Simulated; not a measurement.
**AlN (P6_3mc): V_Al, q = −2**

Aim: the structure, spin and electronic states of V_Al in AlN (P6_3mc) with charge −2. The model is a cell of 72 host atoms with 1 Al taken out.

Program: an electronic-structure code. Level of theory: plane-wave PAW DFT, r2SCAN; relaxation and single points of a defect supercell at fixed charge in a uniform background. Results are calculated unless marked as measured.

## (1) Set-up

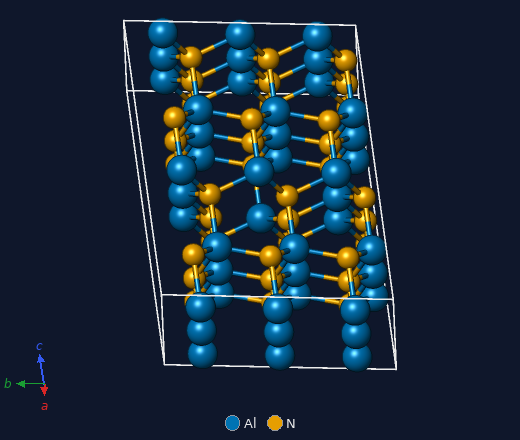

Start, viewed from a free direction; aluminium blue, nitrogen orange. Some periodic images of atoms are drawn too.

The cell holds 71 atoms: 35 Al and 36 N. Its edges and angles: a = 9.320 Å, b = 9.320 Å, c = 9.956 Å, α = 90.0°, β = 90.0°, γ = 120.0°. It derives from AlN (space group P6_3mc). Nearest the centre at fractional (0.444, 0.556, 0.500): N11 at 1.89 Å, N42 at 1.89 Å, N34 at 1.89 Å, N39 at 1.90 Å, Al9 at 3.07 Å, Al40 at 3.07 Å, Al33 at 3.07 Å, Al13 at 3.07 Å. The cell carries charge −2.

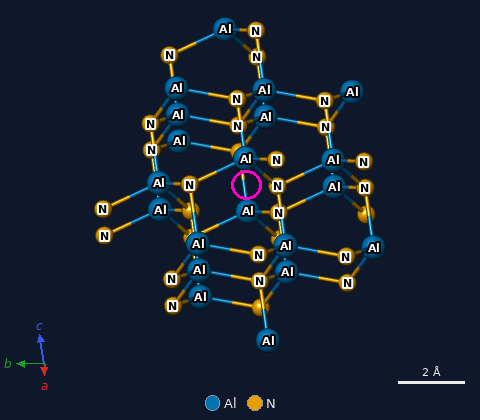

The atoms within 5 Å of the centre. A ring marks the centre wherever it is empty.

As a file:

```xyz
71
Lattice="9.3196 0.0000 0.0000 -4.6598 8.0710 0.0000 0.0000 0.0000 9.9565" Properties=species:S:1:pos:R:3 pbc="T T T"
Al    1.5533    0.8968    2.4852
Al    0.0000    1.7936    4.9743
N     1.5533    0.8968    4.3848
N     0.0000    1.7936    1.8957
Al    1.5533    0.8968    7.4634
Al    0.0000    1.7936    9.9525
N     1.5533    0.8968    9.3631
N     0.0000    1.7936    6.8739
Al    0.0000    3.5871    2.4852
Al   -1.5533    4.4839    4.9743
N     0.0000    3.5871    4.3848
N    -1.5533    4.4839    1.8957
Al    0.0000    3.5871    7.4634
Al   -1.5533    4.4839    9.9525
N     0.0000    3.5871    9.3631
N    -1.5533    4.4839    6.8739
Al   -1.5533    6.2774    2.4852
Al   -3.1065    7.1742    4.9743
N    -1.5533    6.2774    4.3848
N    -3.1065    7.1742    1.8957
Al   -1.5533    6.2774    7.4634
Al   -3.1065    7.1742    9.9525
N    -1.5533    6.2774    9.3631
N    -3.1065    7.1742    6.8739
Al    4.6598    0.8968    2.4852
Al    3.1065    1.7936    4.9743
N     4.6598    0.8968    4.3848
N     3.1065    1.7936    1.8957
Al    4.6598    0.8968    7.4634
Al    3.1065    1.7936    9.9525
N     4.6598    0.8968    9.3631
N     3.1065    1.7936    6.8739
Al    3.1065    3.5871    2.4852
N     3.1065    3.5871    4.3848
N     1.5533    4.4839    1.8957
Al    3.1065    3.5871    7.4634
Al    1.5533    4.4839    9.9525
N     3.1065    3.5871    9.3631
N     1.5533    4.4839    6.8739
Al    1.5533    6.2774    2.4852
Al    0.0000    7.1742    4.9743
N     1.5533    6.2774    4.3848
N     0.0000    7.1742    1.8957
Al    1.5533    6.2774    7.4634
Al    0.0000    7.1742    9.9525
N     1.5533    6.2774    9.3631
N     0.0000    7.1742    6.8739
Al    7.7663    0.8968    2.4852
Al    6.2130    1.7936    4.9743
N     7.7663    0.8968    4.3848
N     6.2130    1.7936    1.8957
Al    7.7663    0.8968    7.4634
Al    6.2130    1.7936    9.9525
N     7.7663    0.8968    9.3631
N     6.2130    1.7936    6.8739
Al    6.2130    3.5871    2.4852
Al    4.6598    4.4839    4.9743
N     6.2130    3.5871    4.3848
N     4.6598    4.4839    1.8957
Al    6.2130    3.5871    7.4634
Al    4.6598    4.4839    9.9525
N     6.2130    3.5871    9.3631
N     4.6598    4.4839    6.8739
Al    4.6598    6.2774    2.4852
Al    3.1065    7.1742    4.9743
N     4.6598    6.2774    4.3848
N     3.1065    7.1742    1.8957
Al    4.6598    6.2774    7.4634
Al    3.1065    7.1742    9.9525
N     4.6598    6.2774    9.3631
N     3.1065    7.1742    6.8739
```

Known beforehand: the electronic dielectric constant, (4.49, 4.49, 4.72), and the static one, (8.15, 8.15, 9.65), computed on the host (DFPT, PBEsol, on the r2SCAN cell), and a cell off the functional's own equilibrium shifts the ionic part.

The cell's shortest repeat is 9.3 Å.

Spin is on, and the cell's moment is fixed at 1 μB.

## (2) Geometry, r2SCAN

Random displacements of about 0.05 Å break the site symmetry at the start, so that the relaxation can reach a distorted minimum if there is one. Forces are taken at one point at (¼, ¼, ¼). The cell holds 2 electrons more than the neutral one, with a uniform background that keeps it neutral on the whole. The electron count is odd, so at least one spin is unpaired; this run locks the moment at 1 μB.

qm2_M1.relax/input.yaml reads:

```yaml
crystal:
  lattice:
    - [9.31956554, 9.0e-08, 0.0]
    - [-4.65978284, 8.07098046, 0.0]
    - [0.0, 0.0, 9.95647772]
  atoms:
    - { symbol: Al, position: [0.22222222, 0.11111111, 0.24960167] }
    - { symbol: Al, position: [0.11111111, 0.22222222, 0.49960167] }
    - { symbol: "N", position: [0.22222222, 0.11111111, 0.44039833] }
    - { symbol: "N", position: [0.11111111, 0.22222222, 0.19039833] }
    - { symbol: Al, position: [0.22222222, 0.11111111, 0.74960167] }
    - { symbol: Al, position: [0.11111111, 0.22222222, 0.99960167] }
    - { symbol: "N", position: [0.22222222, 0.11111111, 0.94039833] }
    - { symbol: "N", position: [0.11111111, 0.22222222, 0.69039833] }
    - { symbol: Al, position: [0.22222222, 0.44444444, 0.24960167] }
    - { symbol: Al, position: [0.11111111, 0.55555556, 0.49960167] }
    - { symbol: "N", position: [0.22222222, 0.44444444, 0.44039833] }
    - { symbol: "N", position: [0.11111111, 0.55555556, 0.19039833] }
    - { symbol: Al, position: [0.22222222, 0.44444444, 0.74960167] }
    - { symbol: Al, position: [0.11111111, 0.55555556, 0.99960167] }
    - { symbol: "N", position: [0.22222222, 0.44444444, 0.94039833] }
    - { symbol: "N", position: [0.11111111, 0.55555556, 0.69039833] }
    - { symbol: Al, position: [0.22222222, 0.77777778, 0.24960167] }
    - { symbol: Al, position: [0.11111111, 0.88888889, 0.49960167] }
    - { symbol: "N", position: [0.22222222, 0.77777778, 0.44039833] }
    - { symbol: "N", position: [0.11111111, 0.88888889, 0.19039833] }
    - { symbol: Al, position: [0.22222222, 0.77777778, 0.74960167] }
    - { symbol: Al, position: [0.11111111, 0.88888889, 0.99960167] }
    - { symbol: "N", position: [0.22222222, 0.77777778, 0.94039833] }
    - { symbol: "N", position: [0.11111111, 0.88888889, 0.69039833] }
    - { symbol: Al, position: [0.55555556, 0.11111111, 0.24960167] }
    - { symbol: Al, position: [0.44444444, 0.22222222, 0.49960167] }
    - { symbol: "N", position: [0.55555556, 0.11111111, 0.44039833] }
    - { symbol: "N", position: [0.44444444, 0.22222222, 0.19039833] }
    - { symbol: Al, position: [0.55555556, 0.11111111, 0.74960167] }
    - { symbol: Al, position: [0.44444444, 0.22222222, 0.99960167] }
    - { symbol: "N", position: [0.55555556, 0.11111111, 0.94039833] }
    - { symbol: "N", position: [0.44444444, 0.22222222, 0.69039833] }
    - { symbol: Al, position: [0.55555556, 0.44444444, 0.24960167] }
    - { symbol: "N", position: [0.55555556, 0.44444444, 0.44039833] }
    - { symbol: "N", position: [0.44444444, 0.55555556, 0.19039833] }
    - { symbol: Al, position: [0.55555556, 0.44444444, 0.74960167] }
    - { symbol: Al, position: [0.44444444, 0.55555556, 0.99960167] }
    - { symbol: "N", position: [0.55555556, 0.44444444, 0.94039833] }
    - { symbol: "N", position: [0.44444444, 0.55555556, 0.69039833] }
    - { symbol: Al, position: [0.55555556, 0.77777778, 0.24960167] }
    - { symbol: Al, position: [0.44444444, 0.88888889, 0.49960167] }
    - { symbol: "N", position: [0.55555556, 0.77777778, 0.44039833] }
    - { symbol: "N", position: [0.44444444, 0.88888889, 0.19039833] }
    - { symbol: Al, position: [0.55555556, 0.77777778, 0.74960167] }
    - { symbol: Al, position: [0.44444444, 0.88888889, 0.99960167] }
    - { symbol: "N", position: [0.55555556, 0.77777778, 0.94039833] }
    - { symbol: "N", position: [0.44444444, 0.88888889, 0.69039833] }
    - { symbol: Al, position: [0.88888889, 0.11111111, 0.24960167] }
    - { symbol: Al, position: [0.77777778, 0.22222222, 0.49960167] }
    - { symbol: "N", position: [0.88888889, 0.11111111, 0.44039833] }
    - { symbol: "N", position: [0.77777778, 0.22222222, 0.19039833] }
    - { symbol: Al, position: [0.88888889, 0.11111111, 0.74960167] }
    - { symbol: Al, position: [0.77777778, 0.22222222, 0.99960167] }
    - { symbol: "N", position: [0.88888889, 0.11111111, 0.94039833] }
    - { symbol: "N", position: [0.77777778, 0.22222222, 0.69039833] }
    - { symbol: Al, position: [0.88888889, 0.44444444, 0.24960167] }
    - { symbol: Al, position: [0.77777778, 0.55555556, 0.49960167] }
    - { symbol: "N", position: [0.88888889, 0.44444444, 0.44039833] }
    - { symbol: "N", position: [0.77777778, 0.55555556, 0.19039833] }
    - { symbol: Al, position: [0.88888889, 0.44444444, 0.74960167] }
    - { symbol: Al, position: [0.77777778, 0.55555556, 0.99960167] }
    - { symbol: "N", position: [0.88888889, 0.44444444, 0.94039833] }
    - { symbol: "N", position: [0.77777778, 0.55555556, 0.69039833] }
    - { symbol: Al, position: [0.88888889, 0.77777778, 0.24960167] }
    - { symbol: Al, position: [0.77777778, 0.88888889, 0.49960167] }
    - { symbol: "N", position: [0.88888889, 0.77777778, 0.44039833] }
    - { symbol: "N", position: [0.77777778, 0.88888889, 0.19039833] }
    - { symbol: Al, position: [0.88888889, 0.77777778, 0.74960167] }
    - { symbol: Al, position: [0.77777778, 0.88888889, 0.99960167] }
    - { symbol: "N", position: [0.88888889, 0.77777778, 0.94039833] }
    - { symbol: "N", position: [0.77777778, 0.88888889, 0.69039833] }
  host:
    repeats: [3, 3, 2]
    atoms:
      - { symbol: Al, position: [0.66666667, 0.33333333, 0.49920333] }
      - { symbol: Al, position: [0.33333333, 0.66666667, 0.99920333] }
      - { symbol: "N", position: [0.66666667, 0.33333333, 0.88079667] }
      - { symbol: "N", position: [0.33333333, 0.66666667, 0.38079667] }
total_charge: -2
basis:
  ecutwfc: 500
  xc_grid: 2
hamiltonian:
  xc: r2scan
  pseudopotentials: { kind: paw, paw: { folder: soft_1 } }
kpoints:
  mp_grid: { grid: [1, 1, 1], shift: [0.25, 0.25, 0.25] }
magnetization:
  spin_polarized: true
  initial_magnetization: 1
  spin_locking: { lock_magnetization: hard }
scf:
  occupations: { method: fixed }
  max_iter: 100
output:
  forces: true
  charged_corrections:
    epsilon: [4.49, 4.49, 4.72]
    static_epsilon: [8.15, 8.15, 9.65]
    defect_position: [0.444444, 0.555556, 0.499602]
relax:
  f_tol: 0.02
  max_steps: 80
  random_displacement: { amplitude: 0.05, seed: 5763 }
checkpoint:
  write: "../qm2_M1.relax.run"
  compress: false
  write_wavefunctions: true
  write_every: 100000
```

On the command line:

```
$ dft run input.yaml --threads 4 --pin off --max-ram 15073MiB --backend cpu --events-out ev --progress --plain --runs-dir out
```

Numbers of over 12 decimals in the logs are rounded to 6 here.

Log:

```text
[... repeated set-up lines and file paths are left out, and long positions are rounded to six places ...]
Warning: This run holds its total moment fixed (magnetization.spin_locking.lock_magnetization: hard) and mixes its density by anderson or broyden (scf.mixing.algorithm, typed or taken by auto). [...]
Engine: dft, aarch64-unknown-linux-gnu
Pseudopotentials: kind: paw
Pseudopotential: Al, paw, valence charge 3, recommended cutoff 500 eV (meta_gga), soft_1/Al.paw
Pseudopotential: N, paw, valence charge 5, recommended cutoff 500 eV (meta_gga), soft_1/N.paw
Functional definition: r2SCAN
  parameter k0 = 0.174
  parameter k1 = 0.065
  parameter a1 = 4.9479
  exchange = r2scan_x(k0 = k0, k1 = k1, a1 = a1)
  correlation = r2scan_c
Crystal: 71 atoms, lattice volume = 748.907 Å³
Basis set: ecut = 500 eV, 18913 PW (Γ), exchange–correlation on 144×144×150 points (8 copies of the dense FFT grid, shifted against one another)
Bands: 215, of which v1, the nominal top of the filled ones, is band 144 counted from 1 (143 counted from 0)
Symmetry: 1 space group operations
k-points: 1
Non-local potential: Al, projectors of the file, l = 0: 2, l = 1: 2, l = 2: 1
Non-local potential: N, projectors of the file, l = 0: 2, l = 1: 2, l = 2: 1
PAW form: soft (Blöchl's): semilocal exchange-correlation on the pseudo side does not see the compensation charge
PAW frozen core: Al, regenerated for the run's functional (the file was generated under x = pbe(κ = 0.804, μ = 0.219515), c = pbe(β = 0.066725))
PAW frozen core: N, regenerated for the run's functional (the file was generated under x = pbe(κ = 0.804, μ = 0.219515), c = pbe(β = 0.066725))
PAW one-centre angular grid: Al, 302 points (default); XC on 160 Gauss nodes
PAW one-centre angular grid: N, 302 points (default); XC on 160 Gauss nodes
Initial density: superposition of atomic densities (chi_scale 0.1, normalization cell, long waves kept (reshape's long-wave potential 0.16 eV rms))
Starting moments: Σ|m| = 1 μB on 71 of 71 sites
Initial wavefunctions: pseudopotential atomic-orbital guess
Functional: x = r2scan, c = r2scan; τ floored in thin density (d = 2e-4 eV/Å³)
SCF iter   1: F=—  HF=-32887.934847 eV  |F-HF|=—  |Δ(HF+E_count)|=         —  Δρ=6.35e-2 (↑6.35e-2 ↓6.34e-2)  dr2=1.48e2  dr2_τ=4.55e0  dr2_m=2.77e-1  M=1.000 μB ∫|m|=1.014 μB  β_m=1.20  ethr=3.10e-3  ⟨swp⟩=5.0  Hψ=1408  notcnv=0  defer=132
preconditioner: auto → Resta (q_TF=auto, 2.325 Å⁻¹)  ε∞=3.3  [insulator: Δε(μ)=0.123 eV  Ē_g=15.064 eV  n_scr=156 (ndim 8)  ℏωp=23.0 eV  f_vac=0.000  ε∞_Penn≈3.3]
spin=Collinear: Resta preconditioning applied to the charge; magnetization (m = ρ↑ − ρ↓) channel mixes plain (no charge-response kernel on spin).
SCF iter   2: F=—  HF=-32860.060754 eV  |F-HF|=—  |Δ(HF+E_count)|=    2.79e1  Δρ=3.35e-2 (↑3.34e-2 ↓3.35e-2)  dr2=4.08e1  dr2_τ=3.35e-1  dr2_m=8.56e-3  M=1.000 μB ∫|m|=1.140 μB  β_m=1.20  ethr=3.10e-3  ⟨swp⟩=3.0  Hψ=748  notcnv=0  defer=137  κ⁻¹=1.0e0(r=1)
SCF iter   3: F=—  HF=-32856.789176 eV  |F-HF|=—  |Δ(HF+E_count)|=    3.27e0  Δρ=1.88e-2 (↑1.73e-2 ↓1.88e-2)  dr2=6.13e0  dr2_τ=7.46e-2  dr2_m=1.13e-1  M=1.000 μB ∫|m|=1.281 μB  β_m=1.20  ethr=3.10e-3  ⟨swp⟩=2.5  Hψ=674  notcnv=0  defer=138  κ⁻¹=7.6e-2(r=2)
SCF iter   4: F=—  HF=-32857.479055 eV  |F-HF|=—  |Δ(HF+E_count)|=   6.90e-1  Δρ=1.55e-2 (↑1.24e-2 ↓1.55e-2)  dr2=4.07e0  dr2_τ=4.17e-2  dr2_m=1.08e-1  M=1.000 μB ∫|m|=1.272 μB  β_m=1.20  ethr=2.13e-3  ⟨swp⟩=2.0  Hψ=599  notcnv=0  defer=138  κ⁻¹=1.0e-2(r=3)
SCF iter   5: F=—  HF=-32857.344061 eV  |F-HF|=—  |Δ(HF+E_count)|=   1.35e-1  Δρ=9.12e-3 (↑8.72e-3 ↓9.12e-3)  dr2=1.58e0  dr2_τ=2.42e-2  dr2_m=3.38e-2  M=1.000 μB ∫|m|=1.197 μB  β_m=1.20  ethr=1.42e-3  ⟨swp⟩=2.0  Hψ=527  notcnv=0  defer=139  κ⁻¹=8.9e-3(r=4)
[...]
Magnetization: 1.0000 μB (144.0000 up, 143.0000 down)
Absolute magnetization: 1.1502 μB (∫|ρ↑−ρ↓|, with the PAW one-centre terms)
Spin contamination: 0.0076 ħ² per cell (⟨S²⟩ above its minimum at these occupations)
Per-site moments (μB) at R_I (Å): [(-3.2938328991779e-5, 0.774543), (-0.000126431, 0.743059), (0.000966621, 0.775746), [... 68 left out ...]
Free energy (F): -32860.721057 eV
Harris-Foulkes:  -32860.721057 eV  (|F-HF|=1.19e-9)
Internal energy: -32860.721057 eV  (E = F + TS)
E sigma→0 (E₀):  -32860.721057 eV
Fermi energy:    7.869140 (↑ 7.712308, ↓ 7.869140) eV
--- Per-component energies (eV) ---
  E_band       = 343.204411
  E_kinetic    = 5678.502880
  E_local      = -7778.132855  (includes V_loc(G=0)·N_el)
  E_nonlocal   = 1568.695530
  E_hartree    = 2883.997969
  E_xc         = -3447.488096
  E_vxc        = -4235.300680  (∫ρ·V_xc dr)
  E_paw        = -21307.083591  (= ΣΔE_a)
  E_vpaw       = -885.328345  (= ΣTr[D̂ρ^β])
  E_aug_tail   = 0.000370  (compensation charges beyond the density's cutoff)
  E_vtau       = 226.771491  (kinetic-family band-sum trace: ∫τ·v_τ [+ j·A + Jᵃ·Aᵃ] dr)
  E_ewald      = -10456.045147
  E_core_change = -3.168116  (= ΣΔE_core)
  E_smearing   = -0.000000  (= −TS)
  E_closure    = -0.000000  (closes the sum)
  E_deformation_potential = -33.817778  (in the stress; not in F)
  Σ components = -32860.721057   (vs F -32860.721057, Δ=0.00e0)
--- Forces (eV/Å), atoms counted from 1 ---
  atom   1  Al    -0.00207469    -0.00082999    -0.00272633
  atom   2  Al    -0.00238525    -0.00612260     0.00261269
  [... 6 atoms left out ...]
  atom   9  Al     0.00030071     0.00399185    -0.00067217
  [... 1 atom left out ...]
  atom  11  N     -0.00514691     0.00637625     0.00018726
  [... 1 atom left out ...]
  atom  13  Al     0.00062030     0.00189128    -0.00062197
  [... 19 atoms left out ...]
  atom  33  Al    -0.00352439     0.00182438    -0.01262667
  atom  34  N     -0.00061647     0.00105034     0.00185914
  [... 1 atom left out ...]
  atom  36  Al    -0.00218683    -0.00108191     0.00808761
  [... 2 atoms left out ...]
  atom  39  N      0.00760426    -0.00606363    -0.01044878
  atom  40  Al    -0.00249702    -0.00017291     0.00079137
  [... 1 atom left out ...]
  atom  42  N     -0.00946134    -0.00110243     0.00242739
  [... 1 atom left out ...]
  atom  44  Al    -0.00094134     0.00004294    -0.00175983
  [... 27 atoms left out ...]
  max |Σ_I F_I| component: 9.11e-3 eV/Å
--- Charged-cell corrections in eV (Makov–Payne, q = -2.000 e, ε = [8.150, 8.150, 9.650]) ---
  F (periodic)     = -32860.721057  (uncorrected; the corrections below are reported, never added to it)
  E_corr1          = +1.051110  (monopole, q²α_M/2ε̄L, of the cell on which ε is isotropic)
  F Makov-Payne    = -32859.669947  (F + E_corr1; no measured alignment; for a localised charge, not one spread in a band: unchecked)
  no potential alignment in this run, which stands beside a crystal: run the host's input off dft write-host-input, and read the two finished runs by dft place-levels (neither reads a slab, a wire or a sheet, whose cell leaves a vacuum)
--- Band table (eV) ---
  k-point 0 ↑: bands = ["-9.1103", "-8.8610", "-8.6761", "-8.6333", [... 207 left out ...] "17.5735", "17.6730", "17.7329", "17.8406"]
  k-point 0 ↓: bands = ["-9.1000", "-8.8406", "-8.6670", "-8.6126", [... 207 left out ...] "17.5847", "17.6868", "17.7497", "17.8590"]
--- Relaxed structure (8 steps of the walk, 8 accepted, 0 SCFs on fresh bases) ---
  F+E_penalty+E_count = -32860.72105660 eV   max|allowed force component| = 1.250e-2 eV/Å
  atoms:
    - { symbol: Al, position: [0.222096, 0.112252, 0.250358] }
    - { symbol: Al, position: [0.113231, 0.227405, 0.499252] }
    [... 6 atoms left out ...]
    - { symbol: Al, position: [0.224317, 0.446195, 0.252556] }
    [... 1 atom left out ...]
    - { symbol: N, position: [0.201762, 0.434743, 0.433804] }
    [... 1 atom left out ...]
    - { symbol: Al, position: [0.226032, 0.446687, 0.747536] }
    [... 19 atoms left out ...]
    - { symbol: Al, position: [0.553994, 0.446657, 0.246683] }
    - { symbol: N, position: [0.567777, 0.432842, 0.432448] }
    [... 1 atom left out ...]
    - { symbol: Al, position: [0.554288, 0.446401, 0.750170] }
    [... 2 atoms left out ...]
    - { symbol: N, position: [0.445461, 0.555229, 0.716854] }
    - { symbol: Al, position: [0.554444, 0.776343, 0.252585] }
    [... 1 atom left out ...]
    - { symbol: N, position: [0.565941, 0.798890, 0.433809] }
    [... 1 atom left out ...]
    - { symbol: Al, position: [0.553994, 0.774650, 0.747532] }
    [... 27 atoms left out ...]
[key lines of the parts left out:]
SCF converged after 2 iterations
```

It took 4.5 min on 4 threads of Arm Neoverse V2, shared host; peak memory 2.6 GiB.

Step by step:

```csv
step,energy less that of the first step (eV),largest force component (eV/Å)
1,0.0000,2.9102
2,-2.2297,1.5726
3,-3.0496,0.3861
4,-3.0811,0.2948
5,-3.0944,0.2695
6,-3.1084,0.1596
7,-3.1156,0.0243
8,-3.1160,0.0125
```

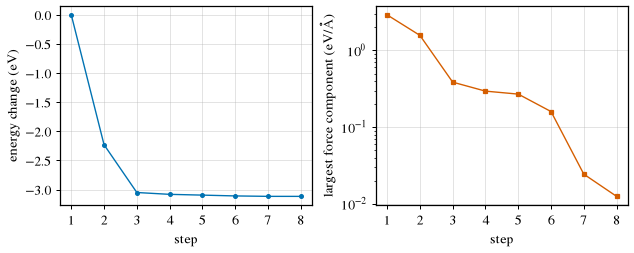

Energy and largest force along the relaxation.

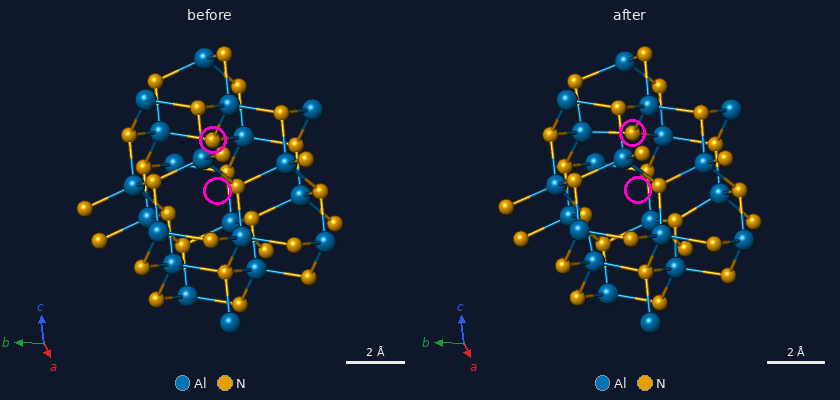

Before and after: the atoms that start within 5 Å of the centre. N39, which moves most, is ringed if it is among them. A ring with no atom in it marks the empty centre.

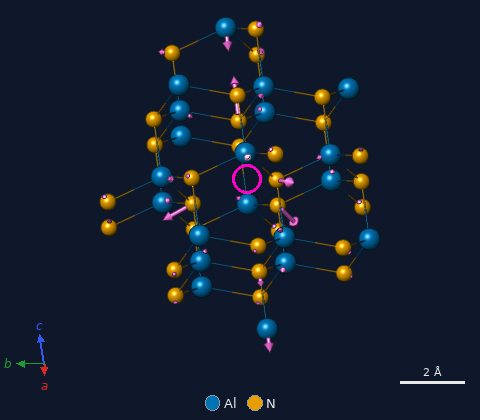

Displacements in the relaxation from the typed sites near the centre, exaggerated, the mean shift taken out; the longest in the cell stands for 0.26 Å. A ring marks the centre wherever it is empty.

The atoms that moved most (Å, from the sites as typed, ahead of the random displacement, the mean shift of all atoms taken out):

| atom | dx | dy | dz | length |
| --- | --- | --- | --- | --- |
| N39 | 0.013 | -0.007 | 0.262 | 0.262 |
| N34 | 0.170 | -0.098 | -0.081 | 0.213 |
| N11 | -0.143 | -0.083 | -0.068 | 0.179 |
| N42 | 0.000 | 0.166 | -0.067 | 0.179 |
| Al37 | -0.004 | 0.002 | -0.102 | 0.102 |
| N35 | -0.001 | 0.001 | -0.060 | 0.060 |
| N38 | 0.038 | -0.022 | 0.026 | 0.051 |
| N15 | -0.040 | -0.019 | 0.009 | 0.045 |

The largest force component ends at 0.0125 eV/Å, within the tolerance of 0.02 eV/Å. The energy fell by 3.12 eV, counted from the randomly displaced start.

Neighbours of the ideal centre at the end:

```csv
atom,distance (Å)
N11,2.065
N42,2.070
N34,2.095
N39,2.163
Al13,3.033
Al9,3.034
Al44,3.037
Al40,3.037
Al36,3.057
Al10,3.066
Al41,3.069
Al2,3.073
Al33,3.074
Al65,3.079
Al26,3.094
Al57,3.096
```

(Part 1 of 2 ends here.)

[Logs are printed without paths, hosts, clocks, repeated set-up lines and the standing remarks that a program may print on its own settings, such as how far it seeks lower states.]

[Hosts, paths, dates, database ids (printed as entryN), source tags and the programs' standing remarks are cut or masked in the printed files.]

[A defect's name tells the site on which it was built; relaxed atoms can leave that site.]

[For some hosts the program warned that the k-mesh of the response run may be too coarse for force constants and the static dielectric constant; such warnings are not shown here.]
